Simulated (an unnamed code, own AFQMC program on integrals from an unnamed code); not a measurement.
# Si2H2 (singlet): AFQMC on the coupled-cluster ladder at scale of all distances = 1.112, cc-pVDZ

How near does AFQMC come to the top of the ladder for Si2H2 (singlet)?

The runs use the unnamed code, Gaussian basis, and an in-house AFQMC program on its integrals; all values are calculated; cc-pVDZ, frozen cores.

Plan: PBE (unrestricted); r2SCAN (unrestricted); PBE0 (unrestricted); B3LYP (unrestricted); wB97M-V (unrestricted); B2PLYP (unrestricted); CCSD(T) on RHF; CCSDT(Q) on RHF; Phaseless AFQMC, single-determinant trial on RHF; Free-projection AFQMC, CISD trial on RHF; Phaseless AFQMC, CISD trial on RHF; UHF; CCSD(T) on UHF; CCSDT(Q) on UHF; Phaseless AFQMC, CISD trial on UHF; Phaseless AFQMC, single-determinant trial on UHF; Free-projection AFQMC, CISD trial on UHF; Free-projection AFQMC, single-determinant trial on UHF.

18 further runs of the same task are left out: 18 that didn't finish. Runs told in other sessions of the task aren't counted.

## Step 1: What is computed

The geometry derives from a PBE0/def2-TZVP stationary point (not a proven minimum). All distances are scaled together.

4 atoms, charge 0, spin multiplicity 1.

Atoms are counted from 1 here; the program's logs count them from 0.

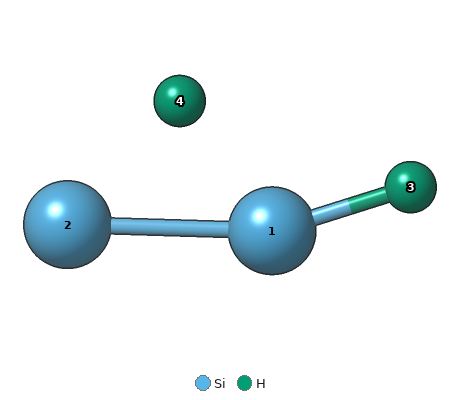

The geometry (silicon blue, hydrogen teal); atoms are numbered from 1 in the order of the file.

## Step 2: PBE (unrestricted)

in.yaml reads:

```yaml
crystal:
  periodic: [false, false, false]
  atoms:
    - {symbol: Si, position_ang: [0.000000, 0.071273, 1.117990]}
    - {symbol: Si, position_ang: [0.000000, -0.005162, -1.217461]}
    - {symbol: H, position_ang: [0.000000, -0.424603, 2.702396]}
    - {symbol: H, position_ang: [0.000000, -1.417523, 0.069279]}
basis:
  gaussian: {orbitals: cc-pVDZ}
magnetization: {spin_polarized: true, initial_magnetization: 0}
hamiltonian: {xc: {name: PBE}}
output: {orbitals: {seedname: orbitals}}
```

Launch:

```console
> dft run in.yaml --threads 1 --pin off --events-out ev --progress --plain --max-ram 1382MiB
```

What it wrote:

```text
Functional definition: PBE
  name "PBE"
  cite "Perdew, Burke & Ernzerhof, Phys. Rev. Lett. 77, 3865 (1996) doi:10.1103/PhysRevLett.77.3865"
  parent pbe
  parameter kappa = 0.804
  parameter beta = 0.06672455060314922
  exchange = pbe_x(kappa = kappa, mu = beta*pi^2/3)
  correlation = pbe_c(beta = beta)
458 factors; integrals over basis functions are off by at most 1.4e-3 eV
mean field evaluation 1: about -15775.4153 eV, gradient 9.3e0 eV
mean field evaluation 2: about -15773.1534 eV, gradient 1.8e1 eV
mean field evaluation 4: about -15776.2526 eV, gradient 1.6e0 eV
mean field evaluation 8: about -15776.2770 eV, gradient 5.4e-2 eV
mean field evaluation 16: about -15774.5050 eV, gradient 4.2e0 eV
mean field -15776.27705108 eV, -579.7674880825 hartree, gradient 3.5e-5 eV, S^2 0.000000; 2 other end points of the search recorded, 0 dependent functions left out
reference -15776.27707982 eV, -579.7674891389 hartree; 15, 15 occupied and 31, 31 virtual orbitals, 458 factors
Total energy: -15776.27707982 eV, -579.7674891389 hartree
```

Wall time 2.6 s (1 thread of Intel Xeon Platinum 8175M at 2.50GHz (Skylake/Cascade Lake), shared host).

From the report: ⟨S²⟩ of the determinant 0.000 (pure singlet: 0.00).

## Step 3: r2SCAN (unrestricted)

in.yaml, as its differences from that of step 2:

```diff
@@ -10,3 +10,2 @@
 magnetization: {spin_polarized: true, initial_magnetization: 0}
-hamiltonian: {xc: {name: PBE}}
-output: {orbitals: {seedname: orbitals}}
+hamiltonian: {xc: {name: r2SCAN}}
```

Launched as before.

What it wrote:

```text
Functional definition: r2SCAN
  name "r2SCAN"
  cite "Furness, Kaplan, Ning, Perdew & Sun, J. Phys. Chem. Lett. 11, 8208 (2020) doi:10.1021/acs.jpclett.0c02405"
  cite "Furness, Kaplan, Ning, Perdew & Sun, J. Phys. Chem. Lett. 11, 9248 (2020) doi:10.1021/acs.jpclett.0c03077"
  parent r2scan
  parameter k0 = 0.174
  parameter k1 = 0.065
  parameter a1 = 4.9479
  exchange = r2scan_x(k0 = k0, k1 = k1, a1 = a1)
  correlation = r2scan_c
458 factors; integrals over basis functions are off by at most 1.4e-3 eV
mean field evaluation 1: about -15782.0232 eV, gradient 7.8e0 eV
mean field evaluation 2: about -15780.9825 eV, gradient 1.3e1 eV
mean field evaluation 4: about -15782.6205 eV, gradient 1.0e0 eV
mean field evaluation 8: about -15782.6266 eV, gradient 2.5e-2 eV
mean field evaluation 16: about -15782.6266 eV, gradient 4.9e-5 eV
mean field -15782.62661573 eV, -580.0008302794 hartree, gradient 2.8e-6 eV, S^2 0.000000; 2 other end points of the search recorded, 0 dependent functions left out
reference -15782.62662531 eV, -580.0008306317 hartree; 15, 15 occupied and 31, 31 virtual orbitals, 458 factors
Total energy: -15782.62662531 eV, -580.0008306317 hartree
```

Wall time 5.5 s (1 thread of Intel Xeon Platinum 8175M at 2.50GHz (Skylake/Cascade Lake), shared host).

From the report: ⟨S²⟩ of the determinant 0.000 (pure singlet: 0.00).

## Step 4: PBE0 (unrestricted)

in.yaml, as its differences from that of step 3:

```diff
@@ -10,2 +10,3 @@
 magnetization: {spin_polarized: true, initial_magnetization: 0}
-hamiltonian: {xc: {name: r2SCAN}}
+hamiltonian: {xc: {name: PBE0}}
+output: {orbitals: {seedname: orbitals}}
```

Launched as before.

What it wrote, shortened:

```text
Functional definition: PBE0
  name "PBE0"
  cite "Adamo & Barone, J. Chem. Phys. 110, 6158 (1999) doi:10.1063/1.478522"
  cite "Perdew, Burke & Ernzerhof, Phys. Rev. Lett. 77, 3865 (1996) doi:10.1103/PhysRevLett.77.3865"
  parent pbe
[...]
458 factors; integrals over basis functions are off by at most 1.4e-3 eV
[...]
mean field -15777.45614317 eV, -579.8108189175 hartree, gradient 5.0e-6 eV, S^2 0.000000; 2 other end points of the search recorded, 0 dependent functions left out
reference -15777.45616466 eV, -579.8108197072 hartree; 15, 15 occupied and 31, 31 virtual orbitals, 458 factors
Total energy: -15777.45616466 eV, -579.8108197072 hartree
```

It took 2.9 s on 1 thread of Intel Xeon Platinum 8175M at 2.50GHz (Skylake/Cascade Lake), shared host.

From the report: ⟨S²⟩ of the determinant 0.000 (pure singlet: 0.00).

## Step 5: B3LYP (unrestricted)

in.yaml, as its differences from that of step 4:

```diff
@@ -10,3 +10,2 @@
 magnetization: {spin_polarized: true, initial_magnetization: 0}
-hamiltonian: {xc: {name: PBE0}}
-output: {orbitals: {seedname: orbitals}}
+hamiltonian: {xc: {name: B3LYP}}
```

Same command.

What it wrote, shortened:

```text
Functional definition: B3LYP
  name "B3LYP"
  cite "Stephens, Devlin, Chabalowski & Frisch, J. Phys. Chem. 98, 11623 (1994) doi:10.1021/j100096a001"
  cite "Becke, Phys. Rev. A 38, 3098 (1988) doi:10.1103/PhysRevA.38.3098"
  cite "Lee, Yang & Parr, Phys. Rev. B 37, 785 (1988) doi:10.1103/PhysRevB.37.785"
  cite "Vosko, Wilk & Nusair, Can. J. Phys. 58, 1200 (1980) doi:10.1139/p80-159"
[...]
458 factors; integrals over basis functions are off by at most 1.4e-3 eV
[...]
mean field -15785.23046111 eV, -580.0965198323 hartree, gradient 2.4e-6 eV, S^2 0.000000; 2 other end points of the search recorded, 0 dependent functions left out
reference -15785.23066612 eV, -580.0965273664 hartree; 15, 15 occupied and 31, 31 virtual orbitals, 458 factors
Total energy: -15785.23066612 eV, -580.0965273664 hartree
```

Wall time 3.6 s (1 thread of Intel Xeon Platinum 8175M at 2.50GHz (Skylake/Cascade Lake), shared host).

From the report: ⟨S²⟩ of the determinant 0.000 (pure singlet: 0.00).

## Step 6: wB97M-V (unrestricted)

in.yaml, as its differences from that of step 5:

```diff
@@ -10,2 +10,3 @@
 magnetization: {spin_polarized: true, initial_magnetization: 0}
-hamiltonian: {xc: {name: B3LYP}}
+hamiltonian: {xc: {name: wB97M-V}}
+output: {orbitals: {seedname: orbitals}}
```

Same command.

What it wrote, shortened:

```text
Functional definition: wB97M-V
  name "wB97M-V"
  cite "Mardirossian & Head-Gordon, J. Chem. Phys. 144, 214110 (2016) doi:10.1063/1.4952647"
  cite "Becke, J. Chem. Phys. 107, 8554 (1997) doi:10.1063/1.475007"
  cite "Vydrov & Van Voorhis, J. Chem. Phys. 133, 244103 (2010) doi:10.1063/1.3521275"
  # Of w^i u^j: cxij and so on, Table III.
[...]
  gx(w, u) = 1 - cx + cx01*u + cx10*w
  gss(w, u) = css00 + css04*u^4 + css10*w + css20*w^2 + css43*w^4*u^3
  gos(w, u) = cos00 + cos10*w + (cos20 + cos21*u)*w^2 + (cos60 + cos61*u)*w^6
[...]
      + integral(e_c_pw_mod_opposite_spin*gos(b97_w_opposite, b97_u_opposite)) + vv10(b, c)
458 factors; integrals over basis functions are off by at most 1.4e-3 eV
166 factors; integrals over basis functions are off by at most 1.5e-5 eV
[...]
mean field -15782.80896044 eV, -580.0075313242 hartree, gradient 4.2e-6 eV, S^2 0.000000; 2 other end points of the search recorded, 0 dependent functions left out
reference -15782.80899404 eV, -580.0075325590 hartree; 15, 15 occupied and 31, 31 virtual orbitals, 458 factors
Total energy: -15782.80899404 eV, -580.0075325590 hartree
```

Run time: 9.5 s. Hardware: 1 thread of Intel Xeon Platinum 8175M at 2.50GHz (Skylake/Cascade Lake), shared host.

From the report: ⟨S²⟩ of the determinant 0.000 (pure singlet: 0.00).

## Step 7: B2PLYP (unrestricted)

in.yaml, as its differences from that of step 6:

```diff
@@ -10,3 +10,3 @@
 magnetization: {spin_polarized: true, initial_magnetization: 0}
-hamiltonian: {xc: {name: wB97M-V}}
-output: {orbitals: {seedname: orbitals}}
+hamiltonian: {xc: {name: B2PLYP}}
+correlation: {electrons: outside_noble_gas}
```

The command is unchanged.

What it wrote, shortened:

```text
Functional definition: B2PLYP
  name "B2PLYP"
  cite "Grimme, J. Chem. Phys. 124, 034108 (2006) doi:10.1063/1.2148954"
  cite "Becke, Phys. Rev. A 38, 3098 (1988) doi:10.1103/PhysRevA.38.3098"
  cite "Lee, Yang & Parr, Phys. Rev. B 37, 785 (1988) doi:10.1103/PhysRevB.37.785"
[...]
458 factors; integrals over basis functions are off by at most 1.4e-3 eV
[...]
mean field -15775.25074624 eV, -579.7297720752 hartree, gradient 8.7e-6 eV, S^2 0.284914; 5 other end points of the search recorded, 0 dependent functions left out
10 core orbitals not correlated: weight in the atoms' cores, before any rotation towards them, 1.000 or more for the frozen orbitals, at most 0.000 for the correlated occupied ones
reference -15775.25087609 eV, -579.7297768472 hartree; 5, 5 occupied and 31, 31 virtual orbitals, 458 factors
second order -6.68731621 eV of doubles, -0.00000000 eV of singles
Total energy: -15777.05645146 eV, -579.7961305184 hartree
```

Wall time 6.5 s (1 thread of Intel Xeon Platinum 8175M at 2.50GHz (Skylake/Cascade Lake), shared host).

From the report: ⟨S²⟩ of the determinant 0.285 (pure singlet: 0.00).

## Step 8: CCSD(T) on RHF

in.yaml, as its differences from that of step 7:

```diff
@@ -9,4 +9,3 @@
   gaussian: {orbitals: cc-pVDZ}
-magnetization: {spin_polarized: true, initial_magnetization: 0}
-hamiltonian: {xc: {name: B2PLYP}}
-correlation: {electrons: outside_noble_gas}
+magnetization: {spin_polarized: false}
+correlation: {method: ccsd_t, electrons: outside_noble_gas, hamiltonian_folder: ham}
```

Same command.

What it wrote, shortened:

```text
Functional definition: HF
  name "HF"
  cite "Fock, Z. Phys. 61, 126 (1930) doi:10.1007/BF01340294"
  parent pbe
[...]
458 factors; integrals over basis functions are off by at most 1.4e-3 eV
[...]
mean field -15752.03941543 eV, -578.8767714014 hartree, gradient 1.8e-6 eV, S^2 0.000000; 0 other end points of the search recorded, 0 dependent functions left out; unrestricted orbitals would lower it
10 core orbitals not correlated: weight in the atoms' cores, before any rotation towards them, 1.000 or more for the frozen orbitals, at most 0.000 for the correlated occupied ones
reference -15752.03941543 eV, -578.8767714014 hartree; 5, 5 occupied and 31, 31 virtual orbitals, 458 factors
second order -5.41763705 eV of doubles, -0.00000000 eV of singles
cycle   1  -5.92456632 eV  change   -5.1e-1 eV  update   1.0e-1
[...]
cycle  11  -6.32814865 eV  change   -1.8e-6 eV  update   6.2e-6
perturbative correction -0.39128508 eV, -0.0143794616 hartree
Total energy: -15758.75884917 eV, -579.1237060367 hartree
```

Run time: 1 s. Hardware: 1 thread of Intel Xeon Platinum 8175M at 2.50GHz (Skylake/Cascade Lake), shared host.

From the report: correlation -6.7194 eV; T1 0.023; largest double amplitude 0.18.

This run also writes the integrals to the folder ham.

## Step 9: CCSDT(Q) on RHF

in.yaml, as its differences from that of step 8:

```diff
@@ -10,2 +10,2 @@
 magnetization: {spin_polarized: false}
-correlation: {method: ccsd_t, electrons: outside_noble_gas, hamiltonian_folder: ham}
+correlation: {method: ccsdt_q, electrons: outside_noble_gas}
```

Launched as before.

What it wrote, shortened:

```text
Functional definition: HF
  name "HF"
  cite "Fock, Z. Phys. 61, 126 (1930) doi:10.1007/BF01340294"
  parent pbe
[...]
884 factors; integrals over basis functions are off by at most 2.4e-7 eV
[...]
mean field -15752.03944323 eV, -578.8767724228 hartree, gradient 1.9e-6 eV, S^2 0.000000; 0 other end points of the search recorded, 0 dependent functions left out; unrestricted orbitals would lower it
10 core orbitals not correlated: weight in the atoms' cores, before any rotation towards them, 1.000 or more for the frozen orbitals, at most 0.000 for the correlated occupied ones
reference -15752.03944323 eV, -578.8767724228 hartree; 5, 5 occupied and 31, 31 virtual orbitals, 884 factors
second order -5.41769587 eV of doubles, -0.00000000 eV of singles
cycle   1  -5.92457990 eV  change   -5.1e-1 eV  update   1.3e-1
[...]
cycle  18  -6.75884759 eV  change    4.5e-7 eV  update   3.2e-7
perturbative correction -0.04082972 eV, -0.0015004645 hartree
Total energy: -15758.83912054 eV, -579.1266559550 hartree
```

It took 7 s on 1 thread of Intel Xeon Platinum 8175M at 2.50GHz (Skylake/Cascade Lake), shared host.

From the report: correlation -6.7997 eV; T1 0.024; largest double amplitude 0.21.

## Step 10: Phaseless AFQMC, single-determinant trial on RHF

It reads the integrals that the CCSD(T) run on this determinant wrote.

Launch:

```console
> afqmc ham --method phaseless --trial hf --walkers 140 --populations 1 --least-time 40 --time-step 0.005 --steps-per-block 20 --equilibration-blocks 112 --max-blocks 600 --target-error 0.00114 --factor-cut 1e-05 --seed 8939 --taylor-order 6
```

What it wrote:

```text
orbitals 36  electrons 5 5  factors 270 of 458
reference energy -578.87677140 Eh
CCSD correlation -0.23255468 Eh in 11 cycles, weight of the determinant in the CISD state 0.8120
energy of the start -578.876772 Eh
 block  time / (1/Eh)  mean weight  energy / Eh
     1     0.100  1.0010  -578.906799
     2     0.200  1.0025  -578.931256
     3     0.300  1.0006  -578.953196
     4     0.400  1.0009  -578.971298
     5     0.500  1.0013  -578.993422
     6     0.600  1.0007  -579.013015
     7     0.700  1.0006  -579.028957
     8     0.800  1.0010  -579.038865
     9     0.900  1.0014  -579.047832
    10     1.000  1.0014  -579.053381
    18     1.800  1.0002  -579.072909
    35     3.500  1.0003  -579.111551
    52     5.200  1.0000  -579.118966
    69     6.900  0.9994  -579.147593
    86     8.600  1.0007  -579.146920
   103    10.300  1.0007  -579.116488
   120    12.000  1.0001  -579.127347
   137    13.700  1.0006  -579.154882
   154    15.400  0.9994  -579.104793
   171    17.100  1.0005  -579.143910
   188    18.800  0.9992  -579.110581
   205    20.500  1.0003  -579.137328
   222    22.200  0.9997  -579.130139
   239    23.900  1.0012  -579.168892
   256    25.600  1.0001  -579.109409
   273    27.300  1.0016  -579.154004
   290    29.000  1.0002  -579.140316
   307    30.700  0.9998  -579.132454
   324    32.400  0.9992  -579.127761
   341    34.100  0.9980  -579.108710
   358    35.800  0.9987  -579.091045
   375    37.500  1.0015  -579.122721
   392    39.200  0.9998  -579.126059
   409    40.900  1.0007  -579.123657
   426    42.600  1.0007  -579.137860
   443    44.300  1.0002  -579.125912
   460    46.000  1.0003  -579.088814
   477    47.700  0.9992  -579.096911
   494    49.400  1.0036  -579.244300
   511    51.100  1.0005  -579.102707
   528    52.800  1.0028  -579.145534
   545    54.500  0.9998  -579.136709
   562    56.200  0.9992  -579.114794
   579    57.900  1.0000  -579.125467
   596    59.600  1.0013  -579.155882
   613    61.300  0.9992  -579.096747
   630    63.000  1.0008  -579.129220
   647    64.700  1.0005  -579.121470
   664    66.400  0.9998  -579.095642
   681    68.100  0.9992  -579.109935
   698    69.800  1.0013  -579.104059
blocks merged  error / Eh  count
     1  0.000904  600
     2  0.001218  300
     4  0.001636  150
     8  0.002078  75
    16  0.002798  37
    32  0.003361  18
    64  0.003757  9
energy -579.124575 +/- 0.003361 Eh
```

Energy -15758.7825 ± 0.0915 eV. Caveats: constraint bias not in the error; error above the target.

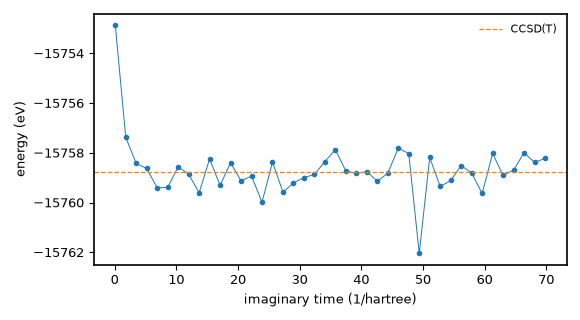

Block energies along the walk.

## Step 11: Free-projection AFQMC, CISD trial on RHF

It reads the integrals that the CCSD(T) run on this determinant wrote.

Launch:

```console
> afqmc ham --method free --trial cisd --walkers 70 --time-step 0.03 --max-blocks 80 --target-error 0.00038 --factor-cut 1e-05 --seed 9630 --times 0,0.21,0.42,0.81,1.2,1.8,2.4,3 --taylor-order 8
```

What it wrote:

```text
orbitals 36  electrons 5 5  factors 270 of 458
reference energy -578.87677140 Eh
CCSD correlation -0.23255468 Eh in 11 cycles, weight of the determinant in the CISD state 0.8120
repeat  energy at the last time / Eh  error
    10  -579.128409  0.002105
    20  -579.127192  0.001700
    30  -579.127427  0.001256
    40  -579.127891  0.001082
    50  -579.126670  0.000994
    60  -579.126452  0.000947
    70  -579.126243  0.000902
    80  -579.125912  0.000809
time / (1/Eh)  energy / Eh  error  mean overlap
  0.00  -579.109375  0.000285  1.2303
  0.21  -579.114200  0.000360  1.2308
  0.42  -579.116996  0.000398  1.2392
  0.81  -579.120311  0.000475  1.2541
  1.20  -579.122548  0.000467  1.2553
  1.80  -579.124592  0.000626  1.2534
  2.40  -579.125311  0.000606  1.2527
  3.00  -579.125912  0.000809  1.2634
energy -579.125912 +/- 0.000809 Eh
```

Energy -15758.8189 ± 0.0220 eV. Caveats: remainder of the start not in the error; error above the target.

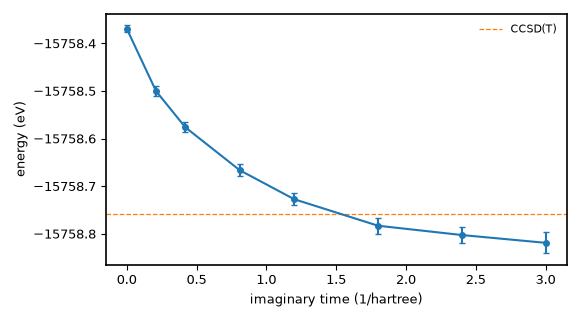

Energy against projection time, with error bars.

## Step 12: Phaseless AFQMC, CISD trial on RHF (settings varied)

It reads the integrals that the CCSD(T) run on this determinant wrote.

Launch:

```console
> afqmc ham --method phaseless --trial cisd --walkers 20 --populations 1 --least-time 40 --time-step 0.01 --steps-per-block 25 --equilibration-blocks 40 --max-blocks 160 --target-error 0.00076 --factor-cut 0.001 --seed 1720 --release-times 0.2,0.4 --release-step 0.05 --release-every 4 --taylor-order 6
```

What it wrote:

```text
orbitals 36  electrons 5 5  factors 174 of 458
reference energy -578.87677140 Eh
CCSD correlation -0.23252782 Eh in 11 cycles, weight of the determinant in the CISD state 0.8120
energy of the start -579.109299 Eh
 block  time / (1/Eh)  mean weight  energy / Eh
     1     0.250  0.9954  -579.105213
     2     0.500  0.9981  -579.104613
     3     0.750  0.9927  -579.107016
     4     1.000  1.0028  -579.107030
     5     1.250  0.9993  -579.107848
     6     1.500  0.9939  -579.110356
     7     1.750  1.0020  -579.112910
     8     2.000  0.9995  -579.116811
     9     2.250  1.0030  -579.115728
    10     2.500  1.0021  -579.111182
    11     2.750  0.9984  -579.118138
    16     4.000  1.0021  -579.115063
    21     5.250  0.9967  -579.114085
    26     6.500  0.9891  -579.121275
    31     7.750  1.0078  -579.114327
    36     9.000  0.9966  -579.119413
    41    10.250  0.9918  -579.116355
    46    11.500  0.9950  -579.136332
    51    12.750  0.9945  -579.129974
    56    14.000  1.0014  -579.127489
    61    15.250  1.0052  -579.112005
    66    16.500  1.0041  -579.159835
    71    17.750  0.9972  -579.167087
    76    19.000  1.0011  -579.117086
    81    20.250  0.9988  -579.121462
    86    21.500  1.0004  -579.110529
    91    22.750  0.9979  -579.127725
    96    24.000  0.9993  -579.134162
   101    25.250  0.9983  -579.114534
   106    26.500  1.0035  -579.122594
   111    27.750  1.0002  -579.123785
   116    29.000  1.0052  -579.175520
   121    30.250  0.9964  -579.138354
   126    31.500  0.9971  -579.106857
   131    32.750  1.0004  -579.115204
   136    34.000  1.0010  -579.118160
   141    35.250  0.9985  -579.109270
   146    36.500  0.9969  -579.132574
   151    37.750  0.9997  -579.120485
   156    39.000  1.0033  -579.105890
   161    40.250  1.0003  -579.113967
   166    41.500  0.9960  -579.128124
   171    42.750  0.9965  -579.106855
   176    44.000  0.9993  -579.109849
   181    45.250  0.9976  -579.121346
   186    46.500  0.9991  -579.133701
   191    47.750  1.0053  -579.152324
   196    49.000  0.9989  -579.126268
blocks merged  error / Eh  count
     1  0.001099  160
     2  0.001454  80
     4  0.001886  40
     8  0.002488  20
    16  0.002563  10
released: time / (1/Eh)  energy / Eh  error  mean overlap
  0.20  -579.124339  0.002175  1.0070
  0.40  -579.126586  0.002150  0.9912
energy -579.124853 +/- 0.002488 Eh
```

Energy -15758.7901 ± 0.0677 eV. The run doesn't count as converged. Caveats: constraint bias not in the error; error not settled; error above the target.

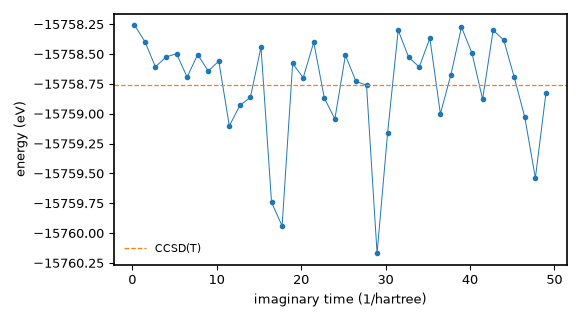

Block energies along the walk.

(Continued in part 2 of 2.)
